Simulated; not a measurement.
# P_i (4-fold void) in BP (F-43m), charge −3

Aim: the structure, spin and electronic states of P_i (4-fold void) in BP (F-43m) with charge −3. The model is a cell of 54 host atoms with 1 P put in.

Program: an electronic-structure code. Level of theory: plane-wave PAW DFT, r2SCAN; relaxation and single points of a defect supercell at fixed charge in a uniform background. Results are calculated unless marked as measured.

## 1. Starting point

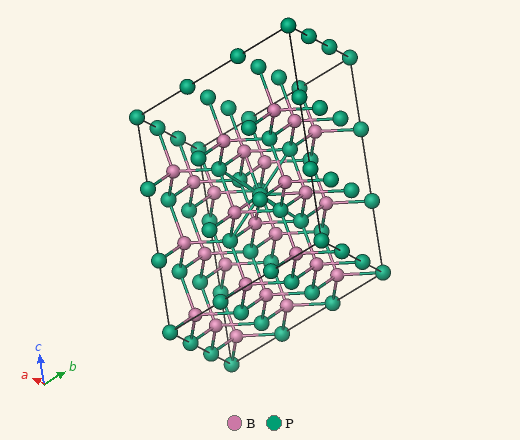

The starting structure, seen slightly off an axis (boron pink, phosphorus teal). Bonds to atoms that aren't drawn are left out. Some periodic images of atoms are drawn too.

The cell holds 55 atoms: 27 B and 28 P. Its edges and angles: a = 9.623 Å, b = 9.623 Å, c = 9.623 Å, α = 60.0°, β = 60.0°, γ = 60.0°. It derives from BP (space group F-43m). Nearest the centre at fractional (0.750, 0.083, 0.750): P55 at 0.00 Å, B41 at 1.96 Å, B5 at 1.96 Å, B37 at 1.96 Å, B47 at 1.96 Å, P52 at 2.27 Å, P36 at 2.27 Å, P54 at 2.27 Å. The cell carries charge −3.

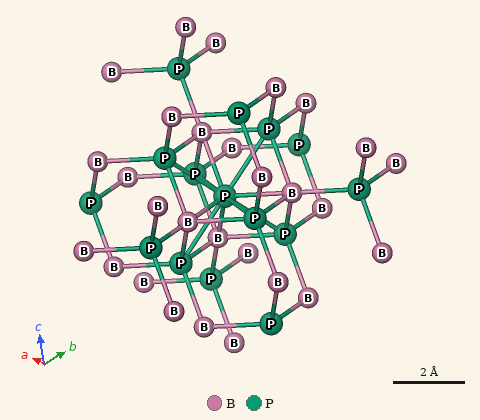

The atoms within 5 Å of the centre.

Screening for the image-charge correction: ε∞ = 9.31, ε0 = 9.42, computed on the host (DFPT, PBEsol, on the r2SCAN cell), and a cell off the functional's own equilibrium shifts the ionic part.

The cell's shortest repeat is 9.6 Å.

Spin is on, and the cell's moment is fixed at 2 μB.

## 2. Geometry, r2SCAN

Random displacements of about 0.05 Å break the site symmetry at the start, so that the relaxation can reach a distorted minimum if there is one. Forces are taken on a 2×2×2 shifted mesh. The cell holds 3 electrons more than the neutral one, with a uniform background that keeps it neutral on the whole. The moment is locked at 2 μB to get this spin state; other moments, where tried, are runs of their own.

The input, qm3_M2.relax/input.yaml:

```yaml
crystal:
  lattice:
    - [0.0, 6.80455623, 6.80455623]
    - [6.80455623, 0.0, 6.80455623]
    - [6.80455623, 6.80455623, 0.0]
  atoms:
    - { symbol: B, position: [0.0, 0.0, 0.0] }
    - { symbol: P, position: [0.25, 0.25, 0.25] }
    - { symbol: B, position: [0.0, 0.0, 0.33333333] }
    - { symbol: P, position: [0.25, 0.25, 0.58333333] }
    - { symbol: B, position: [0.0, 0.0, 0.66666667] }
    - { symbol: P, position: [0.25, 0.25, 0.91666667] }
    - { symbol: B, position: [0.0, 0.33333333, 0.0] }
    - { symbol: P, position: [0.25, 0.58333333, 0.25] }
    - { symbol: B, position: [0.0, 0.33333333, 0.33333333] }
    - { symbol: P, position: [0.25, 0.58333333, 0.58333333] }
    - { symbol: B, position: [0.0, 0.33333333, 0.66666667] }
    - { symbol: P, position: [0.25, 0.58333333, 0.91666667] }
    - { symbol: B, position: [0.0, 0.66666667, 0.0] }
    - { symbol: P, position: [0.25, 0.91666667, 0.25] }
    - { symbol: B, position: [0.0, 0.66666667, 0.33333333] }
    - { symbol: P, position: [0.25, 0.91666667, 0.58333333] }
    - { symbol: B, position: [0.0, 0.66666667, 0.66666667] }
    - { symbol: P, position: [0.25, 0.91666667, 0.91666667] }
    - { symbol: B, position: [0.33333333, 0.0, 0.0] }
    - { symbol: P, position: [0.58333333, 0.25, 0.25] }
    - { symbol: B, position: [0.33333333, 0.0, 0.33333333] }
    - { symbol: P, position: [0.58333333, 0.25, 0.58333333] }
    - { symbol: B, position: [0.33333333, 0.0, 0.66666667] }
    - { symbol: P, position: [0.58333333, 0.25, 0.91666667] }
    - { symbol: B, position: [0.33333333, 0.33333333, 0.0] }
    - { symbol: P, position: [0.58333333, 0.58333333, 0.25] }
    - { symbol: B, position: [0.33333333, 0.33333333, 0.33333333] }
    - { symbol: P, position: [0.58333333, 0.58333333, 0.58333333] }
    - { symbol: B, position: [0.33333333, 0.33333333, 0.66666667] }
    - { symbol: P, position: [0.58333333, 0.58333333, 0.91666667] }
    - { symbol: B, position: [0.33333333, 0.66666667, 0.0] }
    - { symbol: P, position: [0.58333333, 0.91666667, 0.25] }
    - { symbol: B, position: [0.33333333, 0.66666667, 0.33333333] }
    - { symbol: P, position: [0.58333333, 0.91666667, 0.58333333] }
    - { symbol: B, position: [0.33333333, 0.66666667, 0.66666667] }
    - { symbol: P, position: [0.58333333, 0.91666667, 0.91666667] }
    - { symbol: B, position: [0.66666667, 0.0, 0.0] }
    - { symbol: P, position: [0.91666667, 0.25, 0.25] }
    - { symbol: B, position: [0.66666667, 0.0, 0.33333333] }
    - { symbol: P, position: [0.91666667, 0.25, 0.58333333] }
    - { symbol: B, position: [0.66666667, 0.0, 0.66666667] }
    - { symbol: P, position: [0.91666667, 0.25, 0.91666667] }
    - { symbol: B, position: [0.66666667, 0.33333333, 0.0] }
    - { symbol: P, position: [0.91666667, 0.58333333, 0.25] }
    - { symbol: B, position: [0.66666667, 0.33333333, 0.33333333] }
    - { symbol: P, position: [0.91666667, 0.58333333, 0.58333333] }
    - { symbol: B, position: [0.66666667, 0.33333333, 0.66666667] }
    - { symbol: P, position: [0.91666667, 0.58333333, 0.91666667] }
    - { symbol: B, position: [0.66666667, 0.66666667, 0.0] }
    - { symbol: P, position: [0.91666667, 0.91666667, 0.25] }
    - { symbol: B, position: [0.66666667, 0.66666667, 0.33333333] }
    - { symbol: P, position: [0.91666667, 0.91666667, 0.58333333] }
    - { symbol: B, position: [0.66666667, 0.66666667, 0.66666667] }
    - { symbol: P, position: [0.91666667, 0.91666667, 0.91666667] }
    - { symbol: P, position: [0.75, 0.083333, 0.75] }
  host:
    repeats: [3, 3, 3]
    atoms:
      - { symbol: B, position: [0.0, 0.0, 0.0] }
      - { symbol: P, position: [0.75, 0.75, 0.75] }
total_charge: -3
basis:
  ecutwfc: 500
  xc_grid: 2
hamiltonian:
  xc: r2scan
  pseudopotentials: { kind: paw, paw: { folder: soft_1 } }
kpoints:
  mp_grid: { grid: [2, 2, 2], shift: [0.5, 0.5, 0.5] }
magnetization:
  spin_polarized: true
  initial_magnetization: 2
  spin_locking: { lock_magnetization: hard }
scf:
  occupations: { method: fixed }
  max_iter: 80
output:
  forces: true
  charged_corrections:
    epsilon: 9.31
    static_epsilon: 9.42
    defect_position: [0.75, 0.083333, 0.75]
relax:
  f_tol: 0.02
  max_steps: 80
  random_displacement: { amplitude: 0.05, seed: 5222 }
checkpoint:
  write: "../qm3_M2.relax.run"
  compress: false
  write_wavefunctions: true
  write_every: 100000
```

Command:

```sh
> dft run input.yaml --threads 4 --pin off --max-ram 7536MiB --backend cpu --events-out ev --progress --plain --runs-dir out
```

Numbers of over 12 decimals in the logs are rounded to 6 here.

Log:

```text
[... repeated set-up lines and file paths are left out, and long positions are rounded to six places ...]
Warning: This run holds its total moment fixed (magnetization.spin_locking.lock_magnetization: hard) and mixes its density by anderson or broyden (scf.mixing.algorithm, typed or taken by auto). [...]
Engine: dft, aarch64-unknown-linux-gnu
Pseudopotentials: kind: paw
Pseudopotential: B, paw, valence charge 3, recommended cutoff 500 eV (meta_gga), soft_1/B.paw
Pseudopotential: P, paw, valence charge 5, recommended cutoff 500 eV (meta_gga), soft_1/P.paw
Functional definition: r2SCAN
  parameter k0 = 0.174
  parameter k1 = 0.065
  parameter a1 = 4.9479
  exchange = r2scan_x(k0 = k0, k1 = k1, a1 = a1)
  correlation = r2scan_c
Crystal: 55 atoms, lattice volume = 630.129 Å³
Basis set: ecut = 500 eV, 16049 PW (Γ), exchange–correlation on 144×144×144 points (8 copies of the dense FFT grid, shifted against one another)
Bands: 168, of which v1, the nominal top of the filled ones, is band 112 counted from 1 (111 counted from 0)
Symmetry: 1 space group operations
k-points: 4 of 8 (time reversal used)
Non-local potential: B, projectors of the file, l = 0: 2, l = 1: 2, l = 2: 1
Non-local potential: P, projectors of the file, l = 0: 2, l = 1: 2, l = 2: 1
PAW form: soft (Blöchl's): semilocal exchange-correlation on the pseudo side does not see the compensation charge
PAW frozen core: B, regenerated for the run's functional (the file was generated under x = pbe(κ = 0.804, μ = 0.219515), c = pbe(β = 0.066725))
PAW frozen core: P, regenerated for the run's functional (the file was generated under x = pbe(κ = 0.804, μ = 0.219515), c = pbe(β = 0.066725))
PAW one-centre angular grid: B, 302 points (default); XC on 223 of its mesh's 2233 points in the sphere
PAW one-centre angular grid: P, 302 points (default); XC on 160 Gauss nodes
Initial density: superposition of atomic densities (chi_scale 0.1, normalization cell)
Starting moments: Σ|m| = 2 μB on 55 of 55 sites
Initial wavefunctions: pseudopotential atomic-orbital guess
Functional: x = r2scan, c = r2scan; τ floored in thin density (d = 2e-4 eV/Å³)
SCF iter   1: F=—  HF=-25471.495465 eV  |F-HF|=—  |Δ(HF+E_count)|=         —  Δρ=4.16e-2 (↑4.09e-2 ↓4.16e-2)  dr2=4.61e1  dr2_τ=1.50e0  dr2_m=2.12e-2  M=2.000 μB ∫|m|=2.000 μB  β_m=1.20  ethr=3.10e-3  ⟨swp⟩=6.0  Hψ=4849  notcnv=0  defer=410
preconditioner: auto → Resta (q_TF=auto, 2.296 Å⁻¹)  ε∞=4.5  [insulator: Δε(μ)=0.035 eV  Ē_g=11.768 eV  n_scr=136 (ndim 8)  ℏωp=22.1 eV  f_vac=0.000  ε∞_Penn≈4.5]
spin=Collinear: Resta preconditioning applied to the charge; magnetization (m = ρ↑ − ρ↓) channel mixes plain (no charge-response kernel on spin).
SCF iter   2: F=—  HF=-25465.790922 eV  |F-HF|=—  |Δ(HF+E_count)|=    5.70e0  Δρ=2.85e-2 (↑2.84e-2 ↓2.85e-2)  dr2=2.07e1  dr2_τ=4.42e-2  dr2_m=1.03e-3  M=2.000 μB ∫|m|=2.013 μB  β_m=1.20  ethr=3.10e-3  ⟨swp⟩=2.0  Hψ=2098  notcnv=0  defer=412  κ⁻¹=1.0e0(r=1)
SCF iter   3: F=—  HF=-25462.487921 eV  |F-HF|=—  |Δ(HF+E_count)|=    3.30e0  Δρ=1.01e-2 (↑1.00e-2 ↓1.01e-2)  dr2=2.26e0  dr2_τ=1.01e-2  dr2_m=4.41e-4  M=2.000 μB ∫|m|=2.073 μB  β_m=1.20  ethr=3.10e-3  ⟨swp⟩=2.4  Hψ=1911  notcnv=0  defer=414  κ⁻¹=6.9e-2(r=2)
SCF iter   4: F=—  HF=-25462.387809 eV  |F-HF|=—  |Δ(HF+E_count)|=   1.00e-1  Δρ=5.01e-3 (↑5.01e-3 ↓5.01e-3)  dr2=6.22e-1  dr2_τ=2.15e-3  dr2_m=1.11e-4  M=2.000 μB ∫|m|=2.064 μB  β_m=1.20  ethr=1.01e-3  ⟨swp⟩=3.0  Hψ=1647  notcnv=0  defer=430  κ⁻¹=6.2e-3(r=3)
SCF iter   5: F=—  HF=-25462.358047 eV  |F-HF|=—  |Δ(HF+E_count)|=   2.98e-2  Δρ=8.92e-4 (↑8.92e-4 ↓8.65e-4)  dr2=1.22e-2  dr2_τ=3.49e-4  dr2_m=1.90e-4  M=2.000 μB ∫|m|=2.035 μB  β_m=1.20  ethr=2.78e-4  ⟨swp⟩=3.2  Hψ=1874  notcnv=0  defer=430  κ⁻¹=9.6e-5(r=4)
SCF iter   6: F=—  HF=-25462.362376 eV  |F-HF|=—  |Δ(HF+E_count)|=   4.33e-3  Δρ=5.78e-4 (↑5.77e-4 ↓5.78e-4)  dr2=4.10e-3  dr2_τ=1.19e-4  dr2_m=1.00e-5  M=2.000 μB ∫|m|=2.048 μB  β_m=1.20  ethr=5.43e-6  ⟨swp⟩=3.1  Hψ=2113  notcnv=0  defer=432  κ⁻¹=5.5e-5(r=5)
SCF iter   7: F=—  HF=-25462.364068 eV  |F-HF|=—  |Δ(HF+E_count)|=   1.69e-3  Δρ=2.36e-4 (↑2.33e-4 ↓2.36e-4)  dr2=7.49e-4  dr2_τ=1.62e-5  dr2_m=1.51e-5  M=2.000 μB ∫|m|=2.053 μB  β_m=1.20  ethr=1.83e-6  ⟨swp⟩=2.5  Hψ=2090  notcnv=0  defer=432  κ⁻¹=1.2e-5(r=6)
SCF iter   8: F=—  HF=-25462.364567 eV  |F-HF|=—  |Δ(HF+E_count)|=   5.00e-4  Δρ=8.65e-5 (↑8.65e-5 ↓8.53e-5)  dr2=9.85e-5  dr2_τ=1.20e-6  dr2_m=1.10e-6  M=2.000 μB ∫|m|=2.048 μB  β_m=1.20  ethr=3.35e-7  ⟨swp⟩=2.6  Hψ=1866  notcnv=0  defer=432  κ⁻¹=5.6e-6(r=7)
SCF iter   9: F=—  HF=-25462.364649 eV  |F-HF|=—  |Δ(HF+E_count)|=   8.16e-5  Δρ=2.00e-5 (↑2.00e-5 ↓2.00e-5)  dr2=8.04e-6  dr2_τ=2.52e-7  dr2_m=1.79e-7  M=2.000 μB ∫|m|=2.048 μB  β_m=1.20  ethr=4.46e-9  ⟨swp⟩=4.1  Hψ=4716  notcnv=0  κ⁻¹=3.4e-7(r=8)
SCF iter  10: F=—  HF=-25462.364644 eV  |F-HF|=—  |Δ(HF+E_count)|=   5.01e-6  Δρ=9.45e-6 (↑8.47e-6 ↓9.45e-6)  dr2=1.33e-6  dr2_τ=1.14e-7  dr2_m=3.10e-8  M=2.000 μB ∫|m|=2.048 μB  β_m=1.20  ethr=3.59e-9  ⟨swp⟩=4.6  Hψ=3525  notcnv=0  κ⁻¹=1.3e-7(r=8)
SCF iter  11: F=-25462.364641 eV  HF=-25462.364642 eV  |F-HF|=3.69e-7  |Δ(HF+E_count)|=   2.28e-6  Δρ=4.16e-6 (↑4.16e-6 ↓3.84e-6)  dr2=2.25e-7  dr2_τ=2.66e-8  dr2_m=4.46e-9  M=2.000 μB ∫|m|=2.048 μB  ethr=5.96e-10  ⟨swp⟩=3.0  Hψ=3168  notcnv=0
SCF 1 converged in 11 iterations: F = -25462.364641 eV  dr2 = 2.25e-7
  greatest PAW one-centre occupation: 0.843 electrons in one spin orbital (limit 2), on the P atom at site 54 (counted from 0), in its partial waves of l = 0
relax step   1: F+E_penalty+E_count = -25462.36464120 eV  Δ(F+E_penalty+E_count) = +0.000e0 eV  max|allowed force component| = 2.411e0 eV/Å  Δτ_max = 0.0000 Å  (11 SCF iters, dr2 threshold 1.00e-5 eV, accepted)
[... the SCF cycles and remarks between the steps are left out from here to the last step ...]
relax step   2: F+E_penalty+E_count = -25463.87586318 eV  Δ(F+E_penalty+E_count) = -1.511e0 eV  max|allowed force component| = 1.477e0 eV/Å  Δτ_max = 0.0628 Å  (7 SCF iters, dr2 threshold 1.00e-4 eV, accepted)
relax step   3: F+E_penalty+E_count = -25464.64155730 eV  Δ(F+E_penalty+E_count) = -7.657e-1 eV  max|allowed force component| = 8.338e-1 eV/Å  Δτ_max = 0.2000 Å  (8 SCF iters, dr2 threshold 1.00e-4 eV, accepted)
relax step   4: F+E_penalty+E_count = -25465.29352957 eV  Δ(F+E_penalty+E_count) = -6.520e-1 eV  max|allowed force component| = 1.856e0 eV/Å  Δτ_max = 0.2000 Å  (8 SCF iters, dr2 threshold 1.00e-4 eV, accepted)
[...]
SCF iter   2: F=—  HF=-25468.234805 eV  |F-HF|=—  |Δ(HF+E_count)|=   2.46e-5  Δρ=5.43e-5 (↑5.43e-5 ↓5.40e-5)  dr2=6.85e-5  dr2_τ=1.14e-7  dr2_m=5.70e-8  M=2.000 μB ∫|m|=2.015 μB  β_m=1.20  ethr=6.48e-8  ⟨swp⟩=2.6  Hψ=1963  notcnv=0  defer=430  κ⁻¹=1.0e0(r=1)
SCF iter   3: F=—  HF=-25468.234581 eV  |F-HF|=—  |Δ(HF+E_count)|=   2.23e-4  Δρ=2.50e-5 (↑2.49e-5 ↓2.50e-5)  dr2=1.13e-5  dr2_τ=2.65e-8  dr2_m=1.62e-8  M=2.000 μB ∫|m|=2.015 μB  β_m=1.20  ethr=3.06e-8  ⟨swp⟩=2.6  Hψ=1680  notcnv=0  defer=426  κ⁻¹=1.8e-1(r=2)
SCF iter   4: F=—  HF=-25468.234581 eV  |F-HF|=—  |Δ(HF+E_count)|=   4.51e-7  Δρ=8.68e-6 (↑8.62e-6 ↓8.68e-6)  dr2=1.62e-6  dr2_τ=2.76e-9  dr2_m=8.16e-9  M=2.000 μB ∫|m|=2.015 μB  β_m=1.20  ethr=5.06e-9  ⟨swp⟩=2.4  Hψ=1825  notcnv=0  defer=426  κ⁻¹=6.3e-3(r=3)
SCF iter   5: F=—  HF=-25468.234581 eV  |F-HF|=—  |Δ(HF+E_count)|=   1.11e-7  Δρ=2.83e-6 (↑2.82e-6 ↓2.83e-6)  dr2=1.16e-7  dr2_τ=5.68e-10  dr2_m=6.78e-9  M=2.000 μB ∫|m|=2.015 μB  β_m=1.20  ethr=7.22e-10  ⟨swp⟩=2.2  Hψ=1842  notcnv=0  defer=426  κ⁻¹=8.2e-4(r=4)
SCF iter   6: F=—  HF=-25468.234581 eV  |F-HF|=—  |Δ(HF+E_count)|=   7.22e-8  Δρ=1.39e-6 (↑1.39e-6 ↓1.34e-6)  dr2=4.33e-8  dr2_τ=1.24e-10  dr2_m=3.88e-10  M=2.000 μB ∫|m|=2.015 μB  β_m=1.20  ethr=4.46e-11  ⟨swp⟩=5.0  Hψ=3626  notcnv=0  κ⁻¹=2.3e-4(r=5)
SCF iter   7: F=-25468.234581 eV  HF=-25468.234581 eV  |F-HF|=2.76e-9  |Δ(HF+E_count)|=   8.25e-9  Δρ=7.25e-7 (↑6.89e-7 ↓7.25e-7)  dr2=1.03e-8  dr2_τ=4.65e-11  dr2_m=1.17e-10  M=2.000 μB ∫|m|=2.015 μB  ethr=1.93e-11  ⟨swp⟩=4.0  Hψ=3210  notcnv=0
SCF 15 converged in 7 iterations: F = -25468.234581 eV  dr2 = 1.03e-8
relax step  15: F+E_penalty+E_count = -25468.23458103 eV  Δ(F+E_penalty+E_count) = -7.081e-5 eV  max|allowed force component| = 5.517e-3 eV/Å  Δτ_max = 0.0022 Å  (7 SCF iters, accepted)
NSCF: frozen V_eff on 4 k-points
the band table was solved once a step of the walk had ended and its energy, with any forces and stress, was formed, with the checks that follow a solve (8009 applications of the Hamiltonian). They found nothing against the state; [...]
iter 1 solved again at ethr=4.59e-12 eV; its pass at ethr=3.10e-3 eV (dr2=1.03e-8 eV) is discarded
SCF iter   1: F=—  HF=-25468.234581 eV  |F-HF|=—  |Δ(HF+E_count)|=         —  Δρ=7.24e-7 (↑6.88e-7 ↓7.24e-7)  dr2=1.03e-8  dr2_τ=4.66e-11  dr2_m=1.17e-10  M=2.000 μB ∫|m|=2.015 μB  β_m=1.20  ethr=4.59e-12  ⟨swp⟩=1.0  Hψ=3760  notcnv=0
SCF iter   2: F=-25468.234581 eV  HF=-25468.234581 eV  |F-HF|=2.29e-9  |Δ(HF+E_count)|=   2.11e-9  Δρ=5.35e-7 (↑5.23e-7 ↓5.35e-7)  dr2=5.44e-9  dr2_τ=1.85e-11  dr2_m=1.31e-11  M=2.000 μB ∫|m|=2.015 μB  ethr=4.59e-12  ⟨swp⟩=3.0  Hψ=2301  notcnv=0
SCF 16 converged in 2 iterations: F = -25468.234581 eV  dr2 = 5.44e-9
NSCF: frozen V_eff on 4 k-points
the band table was solved once a step of the walk had ended and its energy, with any forces and stress, was formed, with the checks that follow a solve (4900 applications of the Hamiltonian). They found nothing against the state; [...]
SCF converged after 2 iterations
Stability not checked: this state was not tested for a lower state beside it, because the mixer in use, unlike msr1, does not test its closes by its own steps (another_mixer; see scf.mixing.algorithm and scf.lower_state_search)
Magnetization: 2.0000 μB (113.0000 up, 111.0000 down)
Absolute magnetization: 2.0158 μB (∫|ρ↑−ρ↓|, with the PAW one-centre terms)
Spin contamination: 0.0013 ħ² per cell (⟨S²⟩ above its minimum at these occupations)
Per-site moments (μB) at R_I (Å): [(0.010189, 0.809375), (0.012867, 0.807152), (0.0068558, 0.811548), [... 52 left out ...]
Free energy (F): -25468.234581 eV
Harris-Foulkes:  -25468.234581 eV  (|F-HF|=2.29e-9)
Internal energy: -25468.234581 eV  (E = F + TS)
E sigma→0 (E₀):  -25468.234581 eV
Fermi energy:    11.529406 (↑ 11.900928, ↓ 10.430672) eV
--- Per-component energies (eV) ---
  E_band       = 606.209228
  E_kinetic    = 3422.365171
  E_local      = -1674.326728  (includes V_loc(G=0)·N_el)
  E_nonlocal   = 1093.788061
  E_hartree    = 493.051739
  E_xc         = -2854.658938
  E_vxc        = -3075.167122  (∫ρ·V_xc dr)
  E_paw        = -18001.616859  (= ΣΔE_a)
  E_vpaw       = -287.184294  (= ΣTr[D̂ρ^β])
  E_aug_tail   = 0.000007  (compensation charges beyond the density's cutoff)
  E_vtau       = 140.630669  (kinetic-family band-sum trace: ∫τ·v_τ [+ j·A + Jᵃ·Aᵃ] dr)
  E_ewald      = -7943.795511
  E_core_change = -3.041523  (= ΣΔE_core)
  E_smearing   = -0.000000  (= −TS)
  E_closure    = -0.000000  (closes the sum)
  E_deformation_potential = -49.897912  (in the stress; not in F)
  Σ components = -25468.234581   (vs F -25468.234581, Δ=0.00e0)
--- Forces (eV/Å), atoms counted from 1 ---
  atom   1  B     -0.00045053     0.00008412    -0.00031187
  atom   2  P      0.00050132     0.00020190     0.00094728
  [... 2 atoms left out ...]
  atom   5  B     -0.00050486    -0.00044344     0.00008371
  [... 16 atoms left out ...]
  atom  22  P     -0.00112087    -0.00275222    -0.00032442
  [... 1 atom left out ...]
  atom  24  P      0.00100479     0.00009503     0.00077760
  [... 11 atoms left out ...]
  atom  36  P      0.00014143     0.00186604    -0.00245696
  atom  37  B     -0.00083795     0.00046923    -0.00062340
  [... 3 atoms left out ...]
  atom  41  B     -0.00025045    -0.00029609     0.00016804
  [... 5 atoms left out ...]
  atom  47  B     -0.00114301    -0.00129457    -0.00245624
  [... 4 atoms left out ...]
  atom  52  P     -0.00199316     0.00298241    -0.00030734
  [... 1 atom left out ...]
  atom  54  P     -0.00056215    -0.00119780     0.00042752
  atom  55  P      0.00551737     0.00326405     0.00244549
  max |Σ_I F_I| component: 2.09e-3 eV/Å
--- Charged-cell corrections in eV (Makov–Payne, q = -3.000 e, ε = 9.420) ---
  F (periodic)     = -25468.234581  (uncorrected; the corrections below are reported, never added to it)
  E_corr1          = +2.317447  (monopole, q²α_M/2εL)
  F Makov-Payne    = -25465.917134  (F + E_corr1; no measured alignment; for a localised charge, not one spread in a band: unchecked)
  no potential alignment in this run, which stands beside a crystal: run the host's input off dft write-host-input, and read the two finished runs by dft place-levels (neither reads a slab, a wire or a sheet, whose cell leaves a vacuum)
--- Band table (eV; the first three rows and the last of 8) ---
  k-point 0 ↑: bands = ["-7.0420", "-6.0533", "-5.5684", "-5.2878", [... 160 left out ...] "16.6723", "16.7834", "16.8344", "16.8821"]
  k-point 1 ↑: bands = ["-6.7585", "-6.3211", "-5.9746", "-5.6384", [... 160 left out ...] "15.9351", "15.9964", "16.0363", "16.0914"]
  [... further k-points left out ...]
--- Relaxed structure (15 steps of the walk, 14 accepted, 0 SCFs on fresh bases) ---
  F+E_penalty+E_count = -25468.23458103 eV   max|allowed force component| = 5.517e-3 eV/Å
  atoms:
    - { symbol: B, position: [0.004134, -0.001766, 0.002722] }
    - { symbol: P, position: [0.252637, 0.248491, 0.248498] }
    [... 2 atoms left out ...]
    - { symbol: B, position: [0.006888, -0.003564, 0.670171] }
    [... 16 atoms left out ...]
    - { symbol: P, position: [0.521263, 0.258768, 0.518798] }
    [... 1 atom left out ...]
    - { symbol: P, position: [0.590748, 0.248775, 0.926067] }
    [... 11 atoms left out ...]
    - { symbol: P, position: [0.591738, 0.897777, 0.932155] }
    - { symbol: B, position: [0.672536, -0.004441, 0.006578] }
    [... 3 atoms left out ...]
    - { symbol: B, position: [0.691584, -0.038540, 0.691016] }
    [... 5 atoms left out ...]
    - { symbol: B, position: [0.683553, 0.333441, 0.679753] }
    [... 4 atoms left out ...]
    - { symbol: P, position: [0.928019, 0.907065, 0.588404] }
    [... 1 atom left out ...]
    - { symbol: P, position: [0.921614, 0.913040, 0.920723] }
    - { symbol: P, position: [0.600043, 0.180653, 0.709835] }
```

Elapsed: 16 min, on 4 threads of Arm Neoverse V1, shared host; peak memory 3.6 GiB.

(Continued in part 2 of 2.)

[Logs are printed without paths, hosts, clocks, repeated set-up lines and the standing remarks that a program may print on its own settings, such as how far it seeks lower states.]

[Hosts, paths, dates, database ids (printed as entryN), source tags and the programs' standing remarks are cut or masked in the printed files.]

[A defect's name tells the site on which it was built; relaxed atoms can leave that site.]

[For some hosts the program warned that the k-mesh of the response run may be too coarse for force constants and the static dielectric constant; such warnings are not shown here.]
